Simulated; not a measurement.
# Preparing ZrO2 (P2_1/c) as a host crystal, part 2 of 2

Aim: the runs on the perfect crystal ZrO2 (P2_1/c) that a defect calculation needs first.

Plane-wave PAW DFT, PBEsol; relaxation of the host's cell and atoms; PAW set soft_1 (the session's first sound run).

So far. Step 3 (Dielectric tensors of the host): The principal values of the electronic dielectric tensor are 5.00, 5.46 and 5.47. The principal values of the static dielectric tensor are 16.87, 21.49 and 23.57.

**4. Defect free supercell relaxed in its symmetry**

This step: plane-wave PAW DFT, PBEsol; relaxation of the defect-free supercell in its symmetry; PAW set soft_1.

System of this step: ZrO2 (P2_1/c). The cell holds 96 atoms: 32 Zr and 64 O. Its edges and angles: a = 10.256 Å, b = 10.422 Å, c = 10.592 Å, α = 90.0°, β = 99.6°, γ = 90.0°.

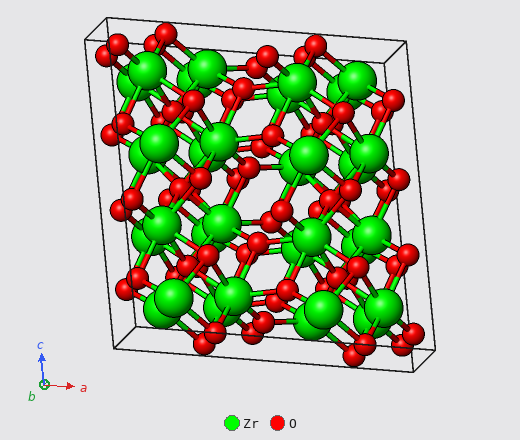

The cell of this step (zirconium green, oxygen red).

pristine.symmetric/input.yaml

```yaml
crystal:
  lattice:
    - [10.2558166326, 0.0, -0.0142250002]
    - [0.0, 10.4224558418, 0.0]
    - [-1.7533992534, 0.0, 10.4458632085]
  atoms:
    - { symbol: Zr, position: [0.3614241131, 0.478364186, 0.3952631657] }
    - { symbol: Zr, position: [0.3614241131, 0.271635814, 0.1452631656] }
    - { symbol: Zr, position: [0.1385758869, 0.228364186, 0.3547368343] }
    - { symbol: Zr, position: [0.1385758869, 0.021635814, 0.1047368344] }
    - { symbol: O, position: [0.0349890657, 0.0817622649, 0.4206735136] }
    - { symbol: O, position: [0.0349890657, 0.1682377351, 0.1706735136] }
    - { symbol: O, position: [0.2756693928, 0.1288590222, 0.0102436683] }
    - { symbol: O, position: [0.2243306072, 0.3788590222, 0.2397563318] }
    - { symbol: O, position: [0.2756693928, 0.1211409778, 0.2602436682] }
    - { symbol: O, position: [0.2243306072, 0.3711409778, 0.4897563318] }
    - { symbol: O, position: [0.4650109343, 0.3317622649, 0.3293264864] }
    - { symbol: O, position: [0.4650109343, 0.4182377351, 0.0793264864] }
    - { symbol: Zr, position: [0.3614241131, 0.478364186, 0.8952631656] }
    - { symbol: Zr, position: [0.3614241131, 0.271635814, 0.6452631656] }
    - { symbol: Zr, position: [0.1385758869, 0.228364186, 0.8547368343] }
    - { symbol: Zr, position: [0.1385758869, 0.021635814, 0.6047368344] }
    - { symbol: O, position: [0.0349890657, 0.0817622649, 0.9206735136] }
    - { symbol: O, position: [0.0349890657, 0.1682377351, 0.6706735135] }
    - { symbol: O, position: [0.2756693928, 0.1288590222, 0.5102436682] }
    - { symbol: O, position: [0.2243306072, 0.3788590222, 0.7397563318] }
    - { symbol: O, position: [0.2756693928, 0.1211409778, 0.7602436682] }
    - { symbol: O, position: [0.2243306072, 0.3711409778, 0.9897563318] }
    - { symbol: O, position: [0.4650109343, 0.3317622649, 0.8293264865] }
    - { symbol: O, position: [0.4650109343, 0.4182377351, 0.5793264864] }
    - { symbol: Zr, position: [0.3614241131, 0.978364186, 0.3952631657] }
    - { symbol: Zr, position: [0.3614241131, 0.771635814, 0.1452631656] }
    - { symbol: Zr, position: [0.1385758869, 0.728364186, 0.3547368343] }
    - { symbol: Zr, position: [0.1385758869, 0.521635814, 0.1047368344] }
    - { symbol: O, position: [0.0349890657, 0.5817622649, 0.4206735136] }
    - { symbol: O, position: [0.0349890657, 0.6682377351, 0.1706735136] }
[... 60 atom lines left out ...]
    - { symbol: O, position: [0.7756693928, 0.6288590222, 0.5102436682] }
    - { symbol: O, position: [0.7243306072, 0.8788590222, 0.7397563318] }
    - { symbol: O, position: [0.7756693928, 0.6211409778, 0.7602436682] }
    - { symbol: O, position: [0.7243306072, 0.8711409778, 0.9897563318] }
    - { symbol: O, position: [0.9650109343, 0.8317622649, 0.8293264865] }
    - { symbol: O, position: [0.9650109343, 0.9182377351, 0.5793264864] }
basis:
  ecutwfc: 420
  xc_grid: 2
hamiltonian:
  xc: pbesol
  pseudopotentials: { kind: paw, paw: { folder: soft_1 }, xc_functional: pbe }
kpoints:
  mp_grid: { grid: [1, 1, 1] }
scf:
  occupations: { method: fermi_dirac, width: 0.01 }
  max_iter: 100
  lower_state_search: "off"
output:
  forces: true
relax:
  f_tol: 0.015
  max_steps: 60
  escape_saddle: false
checkpoint:
  write: "../pristine.symmetric.run"
  compress: false
  write_wavefunctions: false
  write_every: 100000
```

Launch:

```bash
> dft run input.yaml --threads 32 --pin off --max-ram 84787MiB --backend cuda --events-out ev --progress --plain --runs-dir out --max-vram 78GiB
```

Numbers of over 12 decimals in the logs are rounded to 6 here.

What it wrote:

```text
[...]
device memory: the entry about to start is reckoned to put 3.7 GiB on a device that reports 175.9 GiB free (of which the cap on the GPU budget leaves the run 78.0 GiB)
GPU FFT provider: cuFFT
GPU libraries: cuBLAS 13.8.1, cuFFT 12.4.0, cuSOLVER 12.3.2
GPU matrix products: emulated (plane waves: as basis.precision tells), large ones in fixed point in workspaces of 1.00 GiB
Crystal: 96 atoms, lattice volume = 1116.307 Å³
Basis set: ecut = 420 eV, 21833 PW (Γ), exchange–correlation on 144×144×144 points (8 copies of the dense FFT grid, shifted against one another)
Bands: 480, of which v1, the nominal top of the filled ones, is band 384 counted from 1 (383 counted from 0)
Symmetry: 32 space group operations
[...]
k-points: 1
[...]
GPU buffer pool allocated for 373248 grid points (all kernels)
GPU transforms: local potential and band sums: pruned to the plane-wave sphere, on 72×72×72
[...]
SCF iter   1: F=—  HF=-168188.908416 eV  |Δ(HF+E_count)|=         —  Δρ=5.21e-2  dr2=2.77e1  Hψ=1729
[...]
SCF iter   9: F=-168185.457623 eV  HF=-168185.457623 eV  |Δ(HF+E_count)|=   1.11e-5  Δρ=4.83e-6  dr2=2.88e-7  Hψ=1438
SCF 1 converged in 9 iterations: F = -168185.457623 eV  dr2 = 2.88e-7
[...]
relax step   1: F+E_penalty+E_count = -168185.45762338 eV  Δ(F+E_penalty+E_count) = +0.000e0 eV  max|allowed force component| = 1.384e-2 eV/Å  Δτ_max = 0.0000 Å  (9 SCF iters, dr2 threshold 5.63e-6 eV, accepted)
[...]
SCF iter   3: F=-168185.457623 eV  HF=-168185.457623 eV  |Δ(HF+E_count)|=   1.15e-7  Δρ=2.12e-6  dr2=4.31e-8  Hψ=1252
SCF 2 converged in 3 iterations: F = -168185.457623 eV  dr2 = 4.31e-8
relax step   2: F+E_penalty+E_count = -168185.45762342 eV  Δ(F+E_penalty+E_count) = -3.848e-8 eV  max|allowed force component| = 1.384e-2 eV/Å  Δτ_max = 0.0000 Å  (3 SCF iters, accepted)
SCF converged after 3 iterations
Free energy (F): -168185.457623 eV
[...]
Internal energy: -168185.457623 eV  (E = F + TS)
E sigma→0 (E₀):  -168185.457623 eV
Fermi energy:    12.244474 eV
[...]
--- Forces (eV/Å), atoms counted from 1 ---
  atom   1  Zr     0.01168384    -0.01383824     0.00984168
  atom   2  Zr     0.01168384     0.01383824     0.00984168
  atom   3  Zr    -0.01168384    -0.01383824    -0.00984168
  atom   4  Zr    -0.01168384     0.01383824    -0.00984168
  atom   5  O      0.00043025    -0.00131157     0.01136325
  atom   6  O      0.00043025     0.00131157     0.01136325
  [... 90 more lines of this table ...]
  max |Σ_I F_I| component: 1.11e-17 eV/Å
--- Relaxed structure (2 steps of the walk, 2 accepted, 0 SCFs on fresh bases) ---
  F+E_penalty+E_count = -168185.45762342 eV   max|allowed force component| = 1.384e-2 eV/Å
  atoms:
    - { symbol: Zr, position: [0.3614241131, 0.478364, 0.395263] }
    - { symbol: Zr, position: [0.361424, 0.271635814, 0.145263] }
    - { symbol: Zr, position: [0.1385758869, 0.228364, 0.354737] }
    - { symbol: Zr, position: [0.138576, 0.021636, 0.104737] }
    - { symbol: O, position: [0.0349890657, 0.081762, 0.420674] }
    - { symbol: O, position: [0.0349890657, 0.168238, 0.170674] }
  [... 90 more lines of this table ...]
```

Elapsed: 1.7 s, on 1 × NVIDIA GB200 with 32 threads of Arm Neoverse V2, shared host; peak memory 1.1 GiB.

Hardly anything moved in the relaxation; the energy changed by under 0.2 meV an atom.

**5. Defect free supercell relaxed from displaced atoms**

This step: plane-wave PAW DFT, PBEsol; relaxation of the defect-free supercell from random displacements, a test of the host's stability; PAW set soft_1.

pristine.rattled/input.yaml, as its differences from pristine.symmetric/input.yaml of step 4:

```diff
@@ -59,6 +59,6 @@
   f_tol: 0.015
-  max_steps: 60
-  escape_saddle: false
+  max_steps: 120
+  random_displacement: { amplitude: 0.06, seed: 3149 }
 checkpoint:
-  write: "../pristine.symmetric.run"
+  write: "../pristine.rattled.run"
   compress: false
```

What it wrote:

```text
[...]
Crystal: 96 atoms, lattice volume = 1116.307 Å³
Basis set: ecut = 420 eV, 21833 PW (Γ), exchange–correlation on 144×144×144 points (8 copies of the dense FFT grid, shifted against one another)
Bands: 480, of which v1, the nominal top of the filled ones, is band 384 counted from 1 (383 counted from 0)
Symmetry: 1 space group operations
k-points: 1
[...]
SCF iter   1: F=—  HF=-168186.549910 eV  |Δ(HF+E_count)|=         —  Δρ=5.27e-2  dr2=2.87e1  Hψ=1722
[...]
SCF iter   2: F=—  HF=-168183.908021 eV  |Δ(HF+E_count)|=    2.64e0  Δρ=3.08e-2  dr2=9.24e0  Hψ=558
[...]
SCF iter  10: F=-168182.749099 eV  HF=-168182.749099 eV  |Δ(HF+E_count)|=   7.74e-7  Δρ=7.32e-6  dr2=5.94e-7  Hψ=1444
SCF 1 converged in 10 iterations: F = -168182.749099 eV  dr2 = 5.94e-7
[...]
relax step   1: F+E_penalty+E_count = -168182.74909948 eV  Δ(F+E_penalty+E_count) = +0.000e0 eV  max|allowed force component| = 1.936e0 eV/Å  Δτ_max = 0.0000 Å  (10 SCF iters, dr2 threshold 5.63e-6 eV, accepted)
[...]
relax step   2: F+E_penalty+E_count = -168184.60936655 eV  Δ(F+E_penalty+E_count) = -1.860e0 eV  max|allowed force component| = 1.114e0 eV/Å  Δτ_max = 0.1211 Å  (8 SCF iters, dr2 threshold 1.00e-4 eV, accepted)
relax step   3: F+E_penalty+E_count = -168185.45561893 eV  Δ(F+E_penalty+E_count) = -8.463e-1 eV  max|allowed force component| = 5.767e-2 eV/Å  Δτ_max = 0.0758 Å  (5 SCF iters, dr2 threshold 7.75e-5 eV, accepted)
[...]
SCF iter   1: F=—  HF=-168185.455057 eV  |Δ(HF+E_count)|=         —  Δρ=5.79e-4  dr2=2.45e-3  Hψ=818
[...]
SCF iter   2: F=—  HF=-168185.454813 eV  |Δ(HF+E_count)|=   2.44e-4  Δρ=3.21e-4  dr2=7.72e-4  Hψ=552
[...]
SCF iter   7: F=-168185.458797 eV  HF=-168185.458797 eV  |Δ(HF+E_count)|=   2.59e-8  Δρ=1.32e-6  dr2=1.75e-8  Hψ=1322
SCF 4 converged in 7 iterations: F = -168185.458797 eV  dr2 = 1.75e-8
relax step   4: F+E_penalty+E_count = -168185.45879744 eV  Δ(F+E_penalty+E_count) = -3.179e-3 eV  max|allowed force component| = 5.543e-3 eV/Å  Δτ_max = 0.0132 Å  (7 SCF iters, accepted)
SCF converged after 7 iterations
Free energy (F): -168185.458797 eV
[...]
Internal energy: -168185.458797 eV  (E = F + TS)
E sigma→0 (E₀):  -168185.458797 eV
Fermi energy:    12.244032 eV
[...]
--- Forces (eV/Å), atoms counted from 1 ---
  atom   1  Zr    -0.00317432    -0.00334837    -0.00363723
  atom   2  Zr    -0.00166498     0.00389943    -0.00095788
  atom   3  Zr    -0.00150591    -0.00050455     0.00176839
  atom   4  Zr     0.00109395    -0.00031438     0.00094186
  atom   5  O      0.00167818     0.00136799     0.00026535
  atom   6  O      0.00138322    -0.00328672     0.00075351
  [... 90 more lines of this table ...]
  max |Σ_I F_I| component: 1.69e-5 eV/Å
--- Relaxed structure (4 steps of the walk, 4 accepted, 0 SCFs on fresh bases) ---
  F+E_penalty+E_count = -168185.45879744 eV   max|allowed force component| = 5.543e-3 eV/Å
  atoms:
    - { symbol: Zr, position: [0.361847, 0.477897, 0.394914] }
    - { symbol: Zr, position: [0.361824, 0.271409, 0.144895] }
    - { symbol: Zr, position: [0.138953, 0.227882, 0.354334] }
    - { symbol: Zr, position: [0.138930, 0.021418, 0.104353] }
    - { symbol: O, position: [0.035200, 0.081754, 0.420687] }
    - { symbol: O, position: [0.035216, 0.167572, 0.170662] }
  [... 90 more lines of this table ...]
```

It took 3 s on 1 × NVIDIA GB200 with 32 threads; peak memory 1.1 GiB; 11 s of CPU time.

The steps of the relaxation:

```csv
step,energy less that of the first step (eV),largest force component (eV/Å)
1,0.0000,1.9356
2,-1.8603,1.1138
3,-2.7065,0.0577
4,-2.7097,0.0055
```

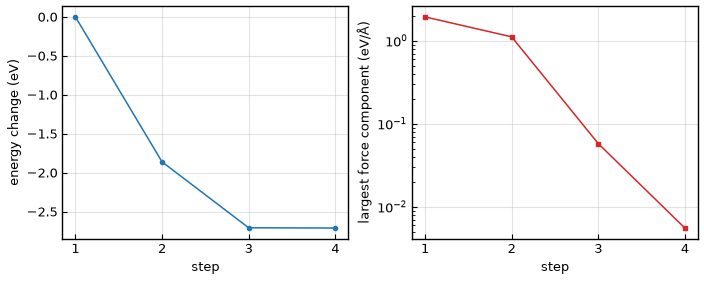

Energy and largest force along the relaxation.

The relaxation ends 28 meV an atom lower than the displaced start, with a largest force component of 0.0055 eV/Å.

**6. Host on a dense mesh**

This step: plane-wave PAW DFT, PBEsol; single point of the defect-free host, a test of the k-point sampling; PAW set soft_1.

System of this step: ZrO2 (P2_1/c). The structure is monoclinic, space group P2_1/c (No. 14). The conventional cell has a = 5.128 Å, b = 5.211 Å, c = 5.296 Å, α = 90.00°, β = 99.61°, γ = 90.00°. Nearest to Zr lie 7 O at 2.05 to 2.25 Å. Nearest to O lie 3 Zr at 2.05 to 2.15 Å. Nearest to O lie 4 Zr at 2.15 to 2.25 Å. Farther neighbours and most contacts between anions are not listed.

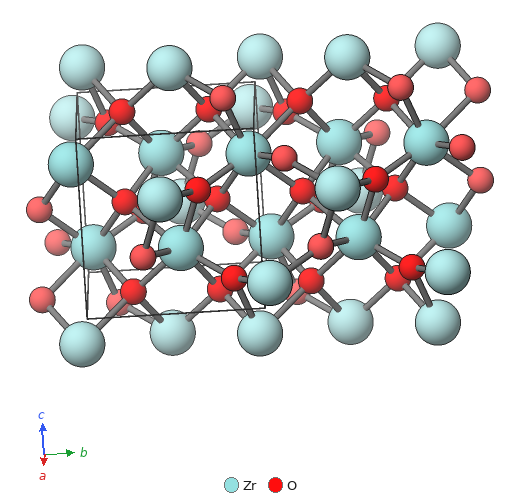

The cell of this step (zirconium light teal, oxygen red). 1×2×1 cells are drawn. Some periodic images of atoms are drawn too.

dense/input.yaml

```yaml
crystal:
  lattice:
    - [5.1279083163, 0.0, -0.0071125001]
    - [0.0, 5.2112279209, 0.0]
    - [-0.8766996267, 0.0, 5.2229316043]
  atoms:
    - { symbol: Zr, position: [0.7228482262, 0.956728372, 0.7905263313] }
    - { symbol: Zr, position: [0.7228482262, 0.543271628, 0.2905263313] }
    - { symbol: Zr, position: [0.2771517738, 0.456728372, 0.7094736687] }
    - { symbol: Zr, position: [0.2771517738, 0.043271628, 0.2094736687] }
    - { symbol: O, position: [0.0699781314, 0.1635245298, 0.8413470271] }
    - { symbol: O, position: [0.0699781314, 0.3364754702, 0.3413470271] }
    - { symbol: O, position: [0.5513387855, 0.2577180443, 0.0204873365] }
    - { symbol: O, position: [0.4486612145, 0.7577180443, 0.4795126635] }
    - { symbol: O, position: [0.5513387855, 0.2422819557, 0.5204873365] }
    - { symbol: O, position: [0.4486612145, 0.7422819557, 0.9795126635] }
    - { symbol: O, position: [0.9300218686, 0.6635245298, 0.6586529729] }
    - { symbol: O, position: [0.9300218686, 0.8364754702, 0.1586529729] }
basis:
  ecutwfc: 420
  xc_grid: 2
hamiltonian:
  xc: pbesol
  pseudopotentials: { kind: paw, paw: { folder: soft_1 }, xc_functional: pbe }
kpoints:
  mp_grid: { grid: [6, 6, 6] }
scf:
  occupations: { method: fermi_dirac, width: 0.01 }
  max_iter: 100
  lower_state_search: "off"
checkpoint:
  write: "../dense.run"
  compress: false
  write_wavefunctions: false
  write_every: 100000
```

What it wrote:

```text
[...]
GPU FFT provider: cuFFT
GPU libraries: cuBLAS 13.8.1, cuFFT 12.4.0, cuSOLVER 12.3.2
[...]
Crystal: 12 atoms, lattice volume = 139.538 Å³
Basis set: ecut = 420 eV, 2735 PW (Γ), exchange–correlation on 72×72×72 points (8 copies of the dense FFT grid, shifted against one another)
Bands: 60, of which v1, the nominal top of the filled ones, is band 48 counted from 1 (47 counted from 0)
Symmetry: 4 space group operations
[...]
k-points: 80 of 216
[...]
GPU buffer pool allocated for 46656 grid points (all kernels)
[...]
SCF iter   1: F=—  HF=-21023.644070 eV  |Δ(HF+E_count)|=         —  Δρ=5.20e-2  dr2=3.43e0  Hψ=17641
[...]
SCF iter   9: F=-21023.217648 eV  HF=-21023.217648 eV  |Δ(HF+E_count)|=   1.36e-6  Δρ=4.48e-6  dr2=3.27e-8  Hψ=13022
SCF 1 converged in 9 iterations: F = -21023.217648 eV  dr2 = 3.27e-8
[...]
SCF converged after 9 iterations
Free energy (F): -21023.217648 eV
[...]
Internal energy: -21023.217648 eV  (E = F + TS)
E sigma→0 (E₀):  -21023.217648 eV
Fermi energy:    12.242516 eV
[...]
```

The job ended after 1.4 s (1 × NVIDIA GB200 with 32 threads; peak memory 0.97 GiB).

**7. Defect free supercell at the zone centre**

System of this step: ZrO2 (P2_1/c). The cell holds 96 atoms: 32 Zr and 64 O. Cell: a = 10.256 Å, b = 10.422 Å, c = 10.592 Å, α = 90.0°, β = 99.6°, γ = 90.0°.

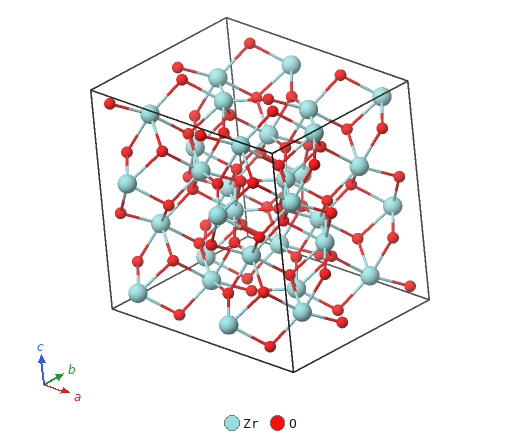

The cell of this step (zirconium light teal, oxygen red).

pristine.sampling_gamma/input.yaml, as its differences from pristine.rattled/input.yaml of step 5:

```diff
@@ -55,10 +55,4 @@
   lower_state_search: "off"
-output:
-  forces: true
-relax:
-  f_tol: 0.015
-  max_steps: 120
-  random_displacement: { amplitude: 0.06, seed: 3149 }
 checkpoint:
-  write: "../pristine.rattled.run"
+  write: "../pristine.sampling_gamma.run"
   compress: false
```

What it wrote:

```text
[...]
GPU FFT provider: cuFFT
GPU libraries: cuBLAS 13.8.1, cuFFT 12.4.0, cuSOLVER 12.3.2
[...]
Crystal: 96 atoms, lattice volume = 1116.307 Å³
Basis set: ecut = 420 eV, 21833 PW (Γ), exchange–correlation on 144×144×144 points (8 copies of the dense FFT grid, shifted against one another)
Bands: 480, of which v1, the nominal top of the filled ones, is band 384 counted from 1 (383 counted from 0)
Symmetry: 32 space group operations
[...]
k-points: 1
[...]
GPU buffer pool allocated for 373248 grid points (all kernels)
[...]
SCF iter   1: F=—  HF=-168188.908422 eV  |Δ(HF+E_count)|=         —  Δρ=5.21e-2  dr2=2.77e1  Hψ=1729
[...]
SCF iter  10: F=-168185.457623 eV  HF=-168185.457623 eV  |Δ(HF+E_count)|=   2.63e-7  Δρ=8.47e-7  dr2=8.34e-9  Hψ=1172
SCF 1 converged in 10 iterations: F = -168185.457623 eV  dr2 = 8.34e-9
[...]
SCF converged after 10 iterations
Free energy (F): -168185.457623 eV
[...]
Internal energy: -168185.457623 eV  (E = F + TS)
E sigma→0 (E₀):  -168185.457623 eV
Fermi energy:    12.244472 eV
[...]
```

Elapsed: 1.2 s, on 1 × NVIDIA GB200 with 32 threads; peak memory 1.2 GiB; 2.9 s of CPU time.

**8. What came out**

| Item | Value |
| --- | --- |
| primitive cell vectors, lengths | 5.128, 5.211, 5.296 Å |
| electronic dielectric constant | principal values (5.00, 5.46, 5.47) |
| static dielectric constant | principal values (16.87, 21.49, 23.57) |
| gap on the k-mesh of the response run (PBEsol) | 3.63 eV |
| supercell relaxed in its symmetry less the displaced and relaxed one | 0.001 eV |
| energy an atom at the zone centre alone less that on the dense mesh | 0.003 eV |

Step 5: The energy fell by 2.710 eV from the randomly displaced start; against the sites as typed, O59 ends farthest off, by 0.01 Å, once the mean shift is taken out. The displaced cell ends within 0.01 eV of the symmetric one relaxed in its symmetry, so no lower structure shows in this supercell. The k-mesh can miss the band edges, so this gap is an upper bound at this level. All at zero temperature.

[Logs are printed without paths, hosts, clocks, repeated set-up lines and the standing remarks that a program may print on its own settings, such as how far it seeks lower states.]

[Hosts, paths, dates, database ids (printed as entryN), source tags and the programs' standing remarks are cut or masked in the printed files.]

[Runs of the host that timed out are not shown.]

[For some hosts the program warned that the k-mesh of the response run may be too coarse for force constants and the static dielectric constant; such warnings are not always shown.]
